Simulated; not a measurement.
# Charge state 0 of Sr_Zn in ZnS (F-43m), part 2 of 2

One charge state (0) of a substitutional impurity in ZnS (F-43m), run in a cell of 54 host atoms with 1 Zn taken out and 1 Sr put in.

Plane-wave PAW DFT, r2SCAN; relaxation and single points of a defect supercell.

So far: Set-up; Geometry, r2SCAN.

### 3. Single point

Level of this step: plane-wave PAW DFT, r2SCAN; single point of a neutral defect supercell on the structure relaxed with r2SCAN; PAW set soft_1.

The relaxed structure is kept and the sampling changed to a 2×2×2 shifted mesh. This run also reports how far each state near the gap is spread.

The sampling is now a 2×2×2 shifted mesh.

Contents of q0.point/input.yaml:

```yaml
crystal:
  checkpoint: "../q0.relax.run"
  host: checkpoint
basis:
  ecutwfc: 500
  xc_grid: 2
hamiltonian:
  xc: r2scan
  pseudopotentials: { kind: paw, paw: { folder: soft_1 } }
kpoints:
  mp_grid: { grid: [2, 2, 2], shift: [0.5, 0.5, 0.5] }
scf:
  occupations: { method: fermi_dirac, width: 0.01 }
  max_iter: 80
output:
  forces: true
  eigenvalues: true
  charged_corrections:
    epsilon: 6.09
    static_epsilon: 9.21
    defect_position: [0.666667, 0.333333, 0.666667]
  eigenstates: { localisation: true }
  populations: true
  band_densities: [{ bands: [v1, v1] }, { bands: [c1, c1] }]
  write_density: true
  write_potential: true
  volumetric_format: npy
  elf: true
checkpoint:
  read: "../q0.relax.run"
  write: "../q0.point.run"
  compress: false
  write_wavefunctions: false
  write_every: 100000
```

Run with:

```console
> dft run input.yaml --threads 4 --pin off --max-ram 15073MiB --backend cpu --events-out ev --progress --plain --runs-dir out
```

Numbers of over 12 decimals in the logs are rounded to 6 here.

Output:

```text
[...]
crystal.checkpoint: the structure is that of <dir>, a `relax` run, at its step 10: its result, under r2scan at a charge of 0 e; 54 atoms read, 0 with a starting moment; crystal.structure_sha256 for this input is
[...]
Crystal: 54 atoms, lattice volume = 1057.178 Å³
Basis set: ecut = 500 eV, 26813 PW (Γ), exchange–correlation on 180×180×180 points (8 copies of the dense FFT grid, shifted against one another)
Bands: 296, of which v1, the nominal top of the filled ones, is band 242 counted from 1 (241 counted from 0)
Symmetry: 1 space group operations
[...]
k-points: 4 of 8 (time reversal used)
[...]
Stability of the state it starts from, as read at its close in the unpolarized treatment: not read negative (Ritz values of 1 − χ₀K, real part plus size of imaginary part, from 1.0 to 1.3, by its mixing steps under no symmetry)
[...]
SCF iter   8: F=-114533.474727 eV  HF=-114533.474727 eV  |F-HF|=5.71e-8  |Δ(HF+E_count)|=   4.60e-8  Δρ=3.36e-6  dr2=6.43e-8  dr2_τ=8.81e-10  ethr=2.07e-11  ⟨swp⟩=21.0  Hψ=13582  notcnv=0
SCF 1 converged in 8 iterations: F = -114533.474727 eV  dr2 = 6.43e-8
[...]
SCF converged after 8 iterations
Free energy (F): -114533.474727 eV
[...]
Internal energy: -114533.474727 eV  (E = F + TS)
E sigma→0 (E₀):  -114533.474727 eV
Fermi energy:    7.330541 eV
[...]
--- Forces (eV/Å), atoms counted from 1 ---
  atom   1  Zn     0.02425131     0.01885569     0.02573058
  atom   2  S     -0.02571429     0.01937144    -0.03403036
  [... 6 atoms left out ...]
  atom   9  Zn     0.02172037     0.00214361     0.03221533
  [... 12 atoms left out ...]
  atom  22  S      0.02731326     0.03093494     0.02852163
  [... 1 atom left out ...]
  atom  24  S     -0.00468173    -0.00432618     0.01848600
  [... 3 atoms left out ...]
  atom  28  S     -0.00280401     0.01762480    -0.00256834
  atom  29  Zn     0.03964455     0.01854413     0.02294946
  [... 10 atoms left out ...]
  atom  40  S      0.01543699    -0.00134151    -0.01058424
  atom  41  Zn     0.02122924     0.03763008     0.02138260
  [... 3 atoms left out ...]
  atom  45  Zn     0.01936132     0.02267922     0.03692052
  [... 1 atom left out ...]
  atom  47  Sr    -0.07236583    -0.07353861    -0.07374188
  [... 3 atoms left out ...]
  atom  51  Zn     0.00106476     0.02427431     0.03255061
  [... 3 atoms left out ...]
  max |Σ_I F_I| component: 8.27e-4 eV/Å
--- Band table (eV) ---
[...]
[... further k-points left out ...]
--- Löwdin populations: 54 sites ---
  site symbol       q [e]
     0     Zn     10.6756
     1      S      7.1311
  [... 6 atoms left out ...]
     8     Zn     10.6683
  [... 12 atoms left out ...]
    21      S      7.1985
  [... 1 atom left out ...]
    23      S      7.2108
  [... 3 atoms left out ...]
    27      S      7.2109
    28     Zn     10.6687
  [... 10 atoms left out ...]
    39      S      7.2112
    40     Zn     10.6689
  [... 3 atoms left out ...]
    44     Zn     10.6688
  [... 1 atom left out ...]
    46     Sr      8.4054
  [... 3 atoms left out ...]
    50     Zn     10.6683
  [... 3 atoms left out ...]
  spilling = 0.010857 (of n_electrons = 484.000000)
--- Band densities, each state counted as filled ---
  window                                       electrons  max residual (eV)  cut levels
  bands: [v1, v1]                               2.000000             2.8e-9           0
  bands: [c1, c1]                               2.000000             2.4e-4           0
```

Wall time 3.6 min (4 threads of Arm Neoverse V1, shared host); peak memory 7.1 GiB.

Reading the cycles: dr2 is the Hartree energy of the density residual (eV), the measure of convergence; HF is the Harris–Foulkes estimate of the energy, which meets the free energy F at convergence.

Under r2SCAN at a 2×2×2 shifted mesh the largest force component on this structure is 0.07 eV/Å.

From eigenstates.tsv, first k-point; energies on the run's zero. The participation number counts the atoms that a state is spread over, of 54; bands count from 0.

```
spin  band  energy (eV)  occupation  participation  largest share on  share
both   236        5.183        2.00           31.2               S40   0.08
both   237        5.332        2.00           15.0               S22   0.20
both   238        5.416        2.00           24.1               S24   0.11
both   239        5.419        2.00           23.9               S40   0.14
both   240        5.740        2.00           30.1               S24   0.08
both   241        5.742        2.00           29.7               S40   0.10
both   242        8.913        0.00           51.4               Zn1   0.03
both   243        9.613        0.00           42.5               Zn1   0.03
both   244        9.765        0.00           39.5              Zn21   0.06
both   245        9.894        0.00           47.9               Zn5   0.03
both   246        9.894        0.00           47.8               Zn9   0.03
```

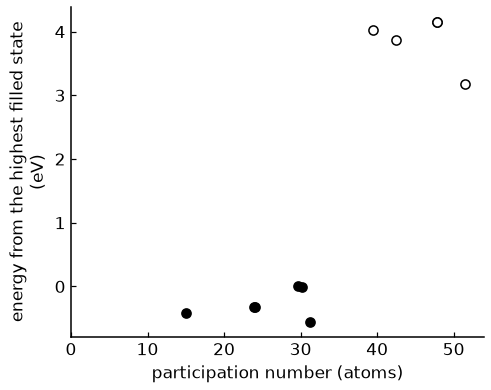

States next to the filling edge at the first k-point: energy against spread. Filled marks are occupied, open marks empty.

Under r2SCAN at the first k-point of a 2×2×2 shifted mesh, the highest filled state is spread over 30 of 54 atoms, and the lowest empty one, 3.17 eV above it, is spread over 51 of 54 atoms.

Löwdin populations of the atoms near the centre, and their excess over far atoms of the same element, which can also hold differences between inequivalent host sites (the log counts sites from 0):

| atom | distance from the centre (Å) | electrons | excess |
| --- | --- | --- | --- |
| Sr47 | 0.20 | 8.405 | - |
| S22 | 2.54 | 7.199 | 0.066 |
| S28 | 2.75 | 7.211 | 0.078 |
| S24 | 2.75 | 7.211 | 0.078 |
| S40 | 2.76 | 7.211 | 0.078 |
| Zn45 | 3.83 | 10.669 | -0.006 |
| Zn41 | 3.83 | 10.669 | -0.006 |
| Zn29 | 3.83 | 10.669 | -0.006 |

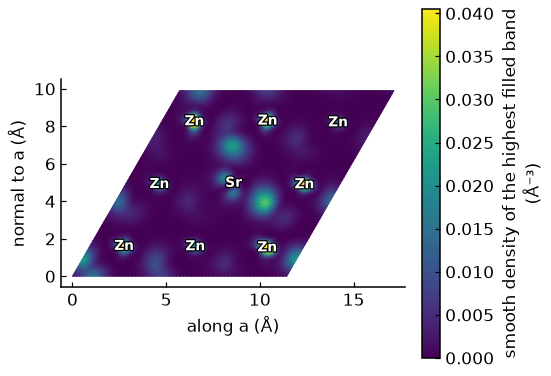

Smooth density of the highest filled band in the ac plane at fractional y = 0.333, through the centre, with atoms of Zn and Sr within 0.45 Å of it.

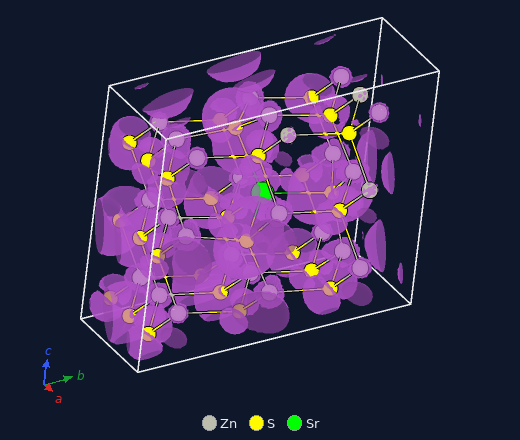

Surface of smooth density of the highest filled band = 0.0044 Å⁻³, which holds about 70 % of the integral of its size.

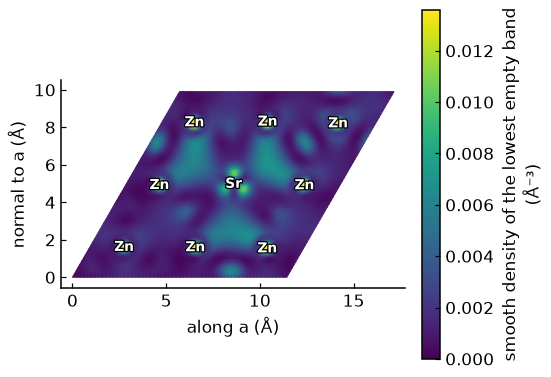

Smooth density of the lowest empty band in the ac plane at fractional y = 0.333, through the centre, with atoms of Zn and Sr within 0.45 Å of it.

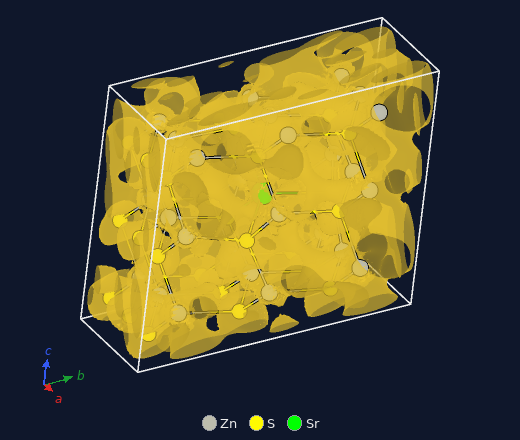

Surface of smooth density of the lowest empty band = 0.0017 Å⁻³, which holds about 70 % of the integral of its size.

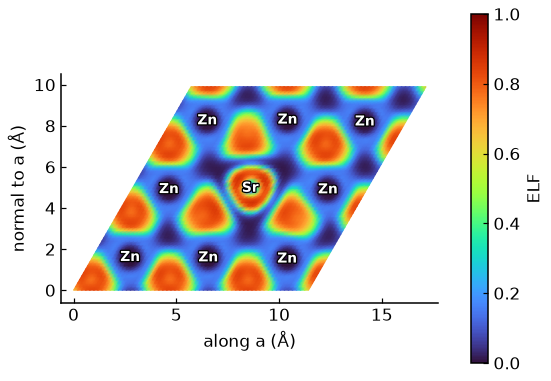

ELF in the ac plane at fractional y = 0.333, through the centre, with atoms of Zn and Sr within 0.45 Å of it. It is the smooth field of the valence electrons, not physical close to the nuclei.

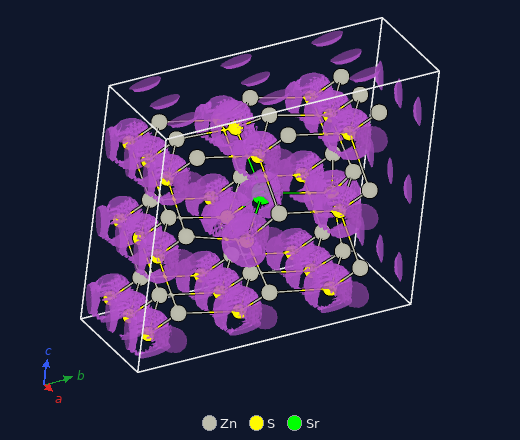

Surface of ELF = 0.83.

From the caveats of place-levels on the r2SCAN run of this state at a 2×2×2 shifted mesh, each cut to its opening words:

- charge 0: its alignment with the host at atomic sites is doubtful: the mean over the far sites moves by +0.1462 eV from their farther parts to their nearer, more than [...]

### 4. Results

| Quantity | Value |
| --- | --- |
| charge | 0 |
| total moment | none, the run has no spin polarisation |
| energy gained in the first finished relaxation of this state as set up | 4.38 eV, from the randomly displaced start |
| largest displacement from the ideal sites | 0.43 Å |
| neighbours of Sr47 | S 2.70, S 2.70, S 2.70, S 2.74, Zn 3.73, Zn 3.73, Zn 3.74 Å |
| move of Sr47 off its site | 0.20 Å |
| highest filled state at the first k-point | spread over 30 of 54 atoms |
| lowest empty state at the first k-point | 3.17 eV above it, spread over 51 of 54 atoms |

In words: At charge 0 the cell relaxes by 4.38 eV from its start (a figure that depends in part on that start) in its first finished relaxation; after the last one (r2SCAN) atoms stand up to 0.43 Å from the ideal sites; at the first k-point the highest filled state is spread over 30 of 54 atoms and the lowest empty one lies 3.17 eV above it. place-levels (r2SCAN) holds charge 0 at 0 μB, and puts (+1/0) at -0.16 eV (with band filling) and (0/−1) at 2.73 eV (with band filling) above the valence top, with a gap of 2.70 eV. The energy fell by 4.377 eV from the randomly displaced start; against the sites as typed, S40 ends farthest off, by 0.43 Å, once the mean shift is taken out. What this leaves open: r2SCAN makes the gap too small and tends to spread out bound carriers.

[Logs are printed without paths, hosts, clocks, repeated set-up lines and the standing remarks that a program may print on its own settings, such as how far it seeks lower states.]

[Hosts, paths, dates, database ids (printed as entryN), source tags and the programs' standing remarks are cut or masked in the printed files.]

[A defect's name tells the site on which it was built; relaxed atoms can leave that site.]

[For some hosts the program warned that the k-mesh of the response run may be too coarse for force constants and the static dielectric constant; such warnings are not shown here.]
